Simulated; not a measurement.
**ScS (Fm-3m): relaxation for a chemical potential**

Wanted: ScS (Fm-3m) at rest, in the settings of the defect cells.

Main program and level: unnamed code; plane-wave PAW DFT, PBEsol; relaxation of a reference phase for chemical potentials; PAW set soft_1.

**1. Set-up**

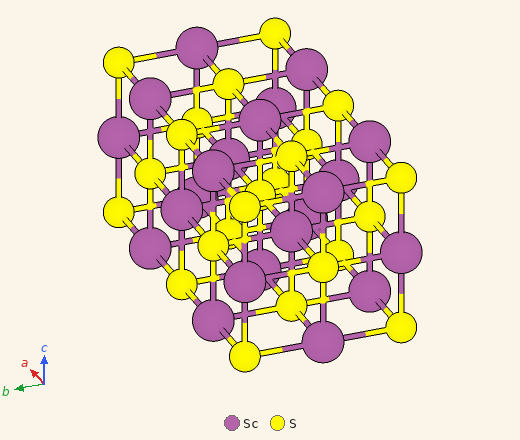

Start, viewed from a free direction; scandium purple, sulfur yellow. 2×1×1 cells are drawn. This picture shows the conventional cell, with its axes. Some periodic images of atoms are drawn too.

**2. Reference phase**

Lattice and positions are set free, within the symmetry that the program keeps.

pbesol/input.yaml

```yaml
crystal:
  lattice:
    - [0.0, 2.6087855, 2.6087855]
    - [2.6087855, 0.0, 2.6087855]
    - [2.6087855, 2.6087855, 0.0]
  atoms:
    - { symbol: Sc, position: [0.5, 0.5, 0.5] }
    - { symbol: S, position: [0.0, 0.0, 0.0] }
basis:
  ecutwfc: 420
  xc_grid: 2
hamiltonian:
  xc: pbesol
  pseudopotentials: { kind: paw, paw: { folder: soft_1 }, xc_functional: pbe }
kpoints:
  mp_grid: { grid: [13, 13, 13] }
scf:
  occupations: { method: fermi_dirac, width: 0.05 }
  max_iter: 150
output:
  forces: true
  stress: true
relax:
  f_tol: 0.01
  max_steps: 60
  cell: {}
checkpoint:
  write: "../pbesol.run"
  compress: false
  write_wavefunctions: false
  write_every: 100000
```

Started as:

```bash
> dft run input.yaml --threads 4 --pin off --max-ram 7536MiB --backend cpu --events-out ev --progress --plain --runs-dir out
```

Numbers of over 12 decimals in the logs are rounded to 6 here.

The program printed:

```text
[... repeated set-up lines and file paths are left out, and long positions are rounded to six places ...]
Engine: dft, aarch64-unknown-linux-gnu
Pseudopotentials: kind: paw
Pseudopotential: Sc, paw, valence charge 11, recommended cutoff 420 eV (normal), soft_1/Sc.paw
Pseudopotential: S, paw, valence charge 6, recommended cutoff 420 eV (normal), soft_1/S.paw
Functional definition: PBEsol
  exchange = pbesol_x
  correlation = pbesol_c
Crystal: 2 atoms, lattice volume = 35.510 Å³
Basis set: ecut = 420 eV, 725 PW (Γ), exchange–correlation on 50×50×50 points (8 copies of the dense FFT grid, shifted against one another)
Bands: 13, of which v1, the nominal top of the filled ones, is band 9 counted from 1 (8 counted from 0)
Symmetry: 48 space group operations
Space group: Fm-3m (ITA 225), of the structure as read, at distance tolerance 3.3e-5 Å
k-points: 84 of 2197
Non-local potential: Sc, projectors of the file, l = 0: 3, l = 1: 2, l = 2: 3, l = 3: 1
Non-local potential: S, projectors of the file, l = 0: 2, l = 1: 2, l = 2: 1
PAW form: soft (Blöchl's): semilocal exchange-correlation on the pseudo side does not see the compensation charge
PAW frozen core: Sc, regenerated for the run's functional, and the local potential with it (the file was generated under x = pbe(κ = 0.804, μ = 0.219515), c = pbe(β = 0.066725))
PAW frozen core: S, regenerated for the run's functional, and the local potential with it (the file was generated under x = pbe(κ = 0.804, μ = 0.219515), c = pbe(β = 0.066725))
PAW one-centre angular grid: Sc, 590 points (default); XC on 64 Gauss nodes
PAW one-centre angular grid: S, 110 points (default); XC on 64 Gauss nodes
Initial density: superposition of atomic densities (chi_scale 0.1, normalization cell, long waves kept (reshape's long-wave potential 0.00 eV rms))
Initial wavefunctions: pseudopotential atomic-orbital guess
Functional: x = pbesol(κ = 0.804, μ = 0.123457), c = pbesol(β = 0.046)
SCF iter   1: F=—  HF=-3000.369814 eV  |F-HF|=—  |Δ(HF+E_count)|=         —  Δρ=3.07e-2  dr2=4.13e-1  ethr=3.10e-3  ⟨swp⟩=6.0  Hψ=14733  notcnv=0  defer=5
automatic band count: the SCF goes on with 17 bands, as 13 were too few: the levels above may hold too much charge
preconditioner: auto → Kerker (q_TF=auto, 2.413 Å⁻¹)  [metal: Δε(μ)=0.016 eV  Ē_g=10.787 eV  σ=0.050 eV  W_gap=0.08  n_scr=14 (ndim 8)  ℏωp=18.7 eV  f_vac=0.000  D(μ)=1.31/eV (n_scr^D=14)]
SCF iter   2: F=—  HF=-3000.268425 eV  |F-HF|=—  |Δ(HF+E_count)|=   1.01e-1  Δρ=1.18e-2  dr2=4.11e-2  ethr=2.43e-3  ⟨swp⟩=2.0  Hψ=2600  notcnv=0  defer=167
SCF iter   3: F=—  HF=-3000.266314 eV  |F-HF|=—  |Δ(HF+E_count)|=   2.11e-3  Δρ=4.97e-3  dr2=6.29e-3  ethr=2.42e-4  ⟨swp⟩=2.2  Hψ=1917  notcnv=0  defer=167
SCF iter   4: F=—  HF=-3000.266853 eV  |F-HF|=—  |Δ(HF+E_count)|=   5.39e-4  Δρ=7.91e-4  dr2=2.60e-4  ethr=3.70e-5  ⟨swp⟩=2.0  Hψ=1928  notcnv=0  defer=167
SCF iter   5: F=—  HF=-3000.266864 eV  |F-HF|=—  |Δ(HF+E_count)|=   1.09e-5  Δρ=2.09e-4  dr2=1.55e-5  ethr=1.53e-6  ⟨swp⟩=1.9  Hψ=1501  notcnv=0  defer=167
SCF iter   6: F=—  HF=-3000.266859 eV  |F-HF|=—  |Δ(HF+E_count)|=   5.40e-6  Δρ=3.46e-5  dr2=5.13e-7  ethr=9.12e-8  ⟨swp⟩=2.7  Hψ=2008  notcnv=0  defer=167
SCF iter   7: F=-3000.266859 eV  HF=-3000.266859 eV  |F-HF|=1.60e-8  |Δ(HF+E_count)|=   2.60e-8  Δρ=9.12e-6  dr2=2.32e-8  ethr=5.88e-10  ⟨swp⟩=5.0  Hψ=4085  notcnv=0
SCF 1 converged in 7 iterations: F = -3000.266859 eV  dr2 = 2.32e-8
  greatest PAW one-centre occupation: 0.998 electrons in one spin orbital (limit 2), on the Sc atom at site 0 (counted from 0), in its partial waves of l = 0
relax step   1: F+E_penalty+E_count = -3000.26685858 eV  Δ(F+E_penalty+E_count) = +0.000e0 eV  max|allowed force component| = 8.559e-29 eV/Å  Δτ_max = 0.0000 Å  P = -4.112 GPa  Ω = 35.510 Å³  (7 SCF iters, dr2 threshold 1.00e-7 eV, accepted)
[... the SCF cycles and remarks between the steps are left out from here to the last step ...]
relax step   2: F+E_penalty+E_count = -3000.28540202 eV  Δ(F+E_penalty+E_count) = -1.854e-2 eV  max|allowed force component| = 3.155e-29 eV/Å  Δτ_max = 0.0000 Å  P = +0.716 GPa  Ω = 33.875 Å³  energy of the carried Pulay correction = +1.866e-4 eV  (6 SCF iters, dr2 threshold 2.00e-7 eV, accepted)
relax step   3: F+E_penalty+E_count = -3000.28585713 eV  Δ(F+E_penalty+E_count) = -4.551e-4 eV  max|allowed force component| = 1.187e-29 eV/Å  Δτ_max = 0.0000 Å  P = -0.048 GPa  Ω = 34.108 Å³  energy of the carried Pulay correction = +1.595e-4 eV  (6 SCF iters, dr2 threshold 2.00e-7 eV, accepted)
Initial wavefunctions: pseudopotential atomic-orbital guess (no wavefunctions were taken with the density)
iter 1 solved again at ethr=1.30e-6 eV; its pass at ethr=3.10e-3 eV (dr2=2.21e-4 eV) is discarded
SCF iter   1: F=—  HF=-3000.285703 eV  |F-HF|=—  |Δ(HF+E_count)|=         —  Δρ=2.61e-5  dr2=2.65e-8  ethr=1.30e-6  ⟨swp⟩=3.0  Hψ=11331  notcnv=0
eigensolver tolerance schedule: the retry pair's looser diagonalisation over-reported the residual by 8311.79 of it (diagonalisation noise at an unbounded share of the residual, at the tolerance the schedule requests for it); [...]
SCF iter   2: F=—  HF=-3000.285700 eV  |F-HF|=—  |Δ(HF+E_count)|=   3.45e-6  Δρ=1.31e-5  dr2=5.29e-9  ethr=1.56e-10  ⟨swp⟩=3.1  Hψ=2495  notcnv=0
SCF iter   3: F=—  HF=-3000.285700 eV  |F-HF|=—  |Δ(HF+E_count)|=   2.64e-8  Δρ=1.53e-6  dr2=4.43e-10  ethr=3.11e-11  ⟨swp⟩=2.0  Hψ=1826  notcnv=0
SCF iter   4: F=—  HF=-3000.285700 eV  |F-HF|=—  |Δ(HF+E_count)|=  1.11e-10  Δρ=3.09e-7  dr2=4.54e-11  ethr=2.61e-12  ⟨swp⟩=2.3  Hψ=1785  notcnv=0
iter 5 did not close the SCF: its close was put off for the readings that it lacked (scf_convergence_deferred on its scf_iter line)
SCF iter   5: F=-3000.285700 eV  HF=-3000.285700 eV  |F-HF|=5.46e-12  |Δ(HF+E_count)|=  8.64e-12  Δρ=1.27e-7  dr2=7.10e-12  ethr=1.00e-12  ⟨swp⟩=1.0  Hψ=1428  notcnv=0
iter 6 did not close the SCF: its close was put off for the readings that it lacked (scf_convergence_deferred on its scf_iter line)
SCF iter   6: F=-3000.285700 eV  HF=-3000.285700 eV  |F-HF|=4.55e-13  |Δ(HF+E_count)|=  1.82e-12  Δρ=2.27e-8  dr2=2.18e-13  ethr=1.00e-12  ⟨swp⟩=1.0  Hψ=1428  notcnv=0
iter 7 did not close the SCF: its close was put off for the readings that it lacked (scf_convergence_deferred on its scf_iter line)
SCF iter   7: F=-3000.285700 eV  HF=-3000.285700 eV  |F-HF|=4.55e-13  |Δ(HF+E_count)|=  9.09e-13  Δρ=3.74e-9  dr2=6.08e-15  ethr=1.00e-12  ⟨swp⟩=1.0  Hψ=1428  notcnv=0
iter 8 did not close the SCF: its close was put off for the readings that it lacked (scf_convergence_deferred on its scf_iter line)
SCF iter   8: F=-3000.285700 eV  HF=-3000.285700 eV  |F-HF|=0.00e0  |Δ(HF+E_count)|=  9.09e-13  Δρ=7.72e-10  dr2=2.07e-16  ethr=1.00e-12  ⟨swp⟩=1.0  Hψ=1428  notcnv=0
SCF iter   9: F=-3000.285700 eV  HF=-3000.285700 eV  |F-HF|=9.09e-13  |Δ(HF+E_count)|=  9.09e-13  Δρ=1.46e-10  dr2=9.58e-18  ethr=1.00e-12  ⟨swp⟩=2.1  Hψ=3492  notcnv=0
SCF 4 converged in 9 iterations: F = -3000.285700 eV  dr2 = 9.58e-18
relax step   4: F+E_penalty+E_count = -3000.28569977 eV  Δ(F+E_penalty+E_count) = +1.574e-4 eV  max|allowed force component| = 5.654e-30 eV/Å  Δτ_max = 0.0000 Å  P = -0.049 GPa  Ω = 34.108 Å³  stress off target by 4.91e-2 GPa  SCF on the basis re-selected at this cell (its energy is not comparable with the rows above)  (9 SCF iters)
basis re-selected at this cell: Δ(F+E_penalty+E_count) = +1.574e-4 eV, ΔP = -0.001 GPa vs the last step (what re-selecting the basis moved, of the pressure what is left beyond the Pulay correction that the steps carried, after the strain that the cell walked [...]
SCF converged after 9 iterations
Free energy (F): -3000.285700 eV
Harris-Foulkes:  -3000.285700 eV  (|F-HF|=9.09e-13)
Internal energy: -3000.276264 eV  (E = F + TS)
E sigma→0 (E₀):  -3000.280982 eV
Entropy (-TS):   -0.009436 eV (-4.718 meV/atom)
Fermi energy:    12.446444 eV
--- Per-component energies (eV) ---
  E_band       = -123.442750
  E_kinetic    = 318.807641
  E_local      = -860.981582  (includes V_loc(G=0)·N_el)
  E_nonlocal   = 177.262410
  E_hartree    = 307.613968
  E_xc         = -176.027048
  E_vxc        = -191.577338  (∫ρ·V_xc dr)
  E_paw        = -1559.244640  (= ΣΔE_a)
  E_vpaw       = -182.181852  (= ΣTr[D̂ρ^β])
  E_aug_tail   = 0.000036  (compensation charges beyond the density's cutoff)
  E_ewald      = -1207.898023
  E_core_change = 0.190975  (= ΣΔE_core)
  E_smearing   = -0.009436  (= −TS)
  E_closure    = 0.000000  (closes the sum)
  Σ components = -3000.285700   (vs F -3000.285700, Δ=0.00e0)
--- Forces (eV/Å), atoms counted from 1 ---
  atom   1  Sc     0.00000000     0.00000000    -0.00000000
  atom   2  S     -0.00000000     0.00000000    -0.00000000
  max |Σ_I F_I| component: 9.73e-30 eV/Å
--- Stress (GPa, compression-positive) ---
       -0.049134      -0.000000      -0.000000
       -0.000000      -0.049134      -0.000000
       -0.000000      -0.000000      -0.049134
  P = ⅓ Tr σ = -0.0491 GPa (-0.491 kbar)
--- Relaxed structure (3 steps of the walk, 3 accepted, 1 SCFs on fresh bases) ---
  F+E_penalty+E_count = -3000.28569977 eV   max|allowed force component| = 5.654e-30 eV/Å   (the final SCF, on the basis selected at the relaxed cell)
  cell:  # Å, volume = 34.1079 Å³
    - [0, 2.573999, 2.573999]
    - [2.573999, 0, 2.573999]
    - [2.573999, 2.573999, 0]
  atoms:
    - { symbol: Sc, position: [0.5, 0.5, 0.5] }
    - { symbol: S, position: [0, 0, 0] }
```

Elapsed: 3.7 s, on 4 threads of Arm Neoverse V1, shared host; peak memory 0.36 GiB; 11 s of CPU time.

This run has no spin polarisation although its electron count is odd.

Relaxation path:

```tsv
step	energy less that of the first step (eV)	largest force component (eV/Å)	pressure (GPa)	volume (Å³)
1	0.0000	0.0000	-4.11	35.51
2	-0.0185	0.0000	0.72	33.88
3	-0.0190	0.0000	-0.05	34.11
4*	-0.0188	0.0000	-0.05	34.11
```

Relaxation steps marked * repeat the geometry before them on a plane-wave basis chosen anew for their cell, so energy and pressure can jump there.

The run keeps the 48 symmetry operations that it works with, so distortions that break them were not tested.

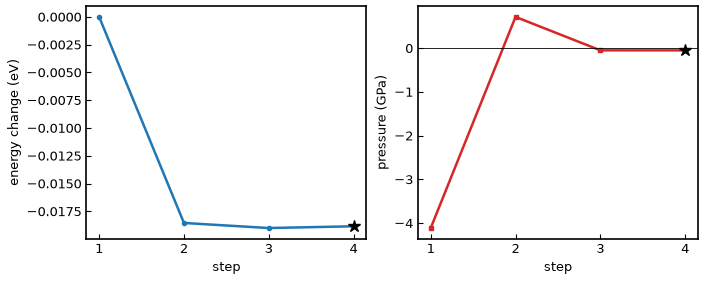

Energy and pressure along the relaxation. Stars mark steps on a basis chosen anew.

```tsv
conventional cell, symmetrised	before	after	change
a (Å)	5.218	5.148	-1.3 %
b (Å)	5.218	5.148	-1.3 %
c (Å)	5.218	5.148	-1.3 %
volume (Å³/atom)	17.75	17.05	-3.9 %
```

Final coordinates:

```xyz
2
Lattice="0.0000 2.5740 2.5740 2.5740 0.0000 2.5740 2.5740 2.5740 0.0000" Properties=species:S:1:pos:R:3 pbc="T T T"
Sc    2.5740    2.5740    2.5740
S     0.0000    0.0000    0.0000
```

This step gave:

| Property | Result |
| --- | --- |
| energy per atom on the program's zero | -1500.1405 eV |

The relaxation ends with a pressure of -0.05 GPa.

**3. What came out**

```json
{
  "formation energy from Sc (hcp) and S (Pnnm)": "-2.015 eV/atom",
  "volume per atom, start and end": "17.75 and 17.05 Å³",
  "cell vectors at the end, lengths": "3.640, 3.640, 3.640 Å"
}
```

The cell shrank by 3.9 % in volume. The energy per atom is on the program's own zero and has a meaning only in differences between runs alike.

[Logs are printed without paths, hosts, clocks, repeated set-up lines and the standing remarks that a program may print on its own settings, such as how far it seeks lower states.]

[Elemental Th, Pa, Ac and Ra were run at their measured lattice, without relaxation.]

[Hosts, paths, dates, database ids (printed as entryN), source tags and the programs' standing remarks are cut or masked in the printed files.]
